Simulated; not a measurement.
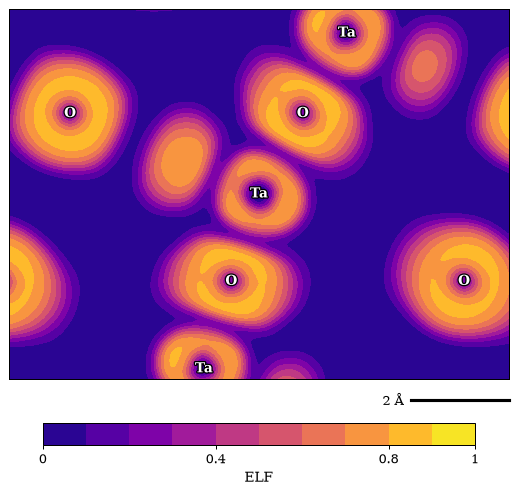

Figure 1: Ta2O5. Electron localisation function on the (111) plane of the conventional cell.

Space group I4/mmm; a structure from a database of computed crystals, not necessarily the ambient phase; computed pressure about 20 GPa in this cell.

Level of theory: Kohn-Sham DFT of a periodic cell, LDA, built-in PAW.

In a PAW calculation such maps are meaningful between the atoms, not at the nuclei.

**What does the map show?**

The plane passes through Ta and O nuclei. Atoms just off the plane (O, 0.8 Å away) can leave unmarked features too. Ta–O (1.87 Å): the ELF peaks at about 0.80 in the valence shell of O, 0.5 Å from its nucleus, and drops to about 0.25 between the two atoms; no shared electron pair shows on this line. The features right at Ta lie inside the PAW spheres, where the map follows smoothed inner orbitals and isn't to be read closely.

**Metal or insulator at this level of theory?**

It is gapped, with a Kohn–Sham gap of 1.6 eV on the k-point mesh (the band edges may lie off the mesh, which would make the gap smaller).

Run time: the LDA cell relaxation behind this (7 atoms in its input) took 30 s (wall time) on 4 threads of Arm Neoverse V1, with a peak memory of 0.48 GiB. The command was `dft run input.yaml --threads 4 --pin off --max-ram 11264MiB --backend cpu --events-out ev --progress --plain --runs-dir out`. The host was shared with other jobs. The program was a development build.
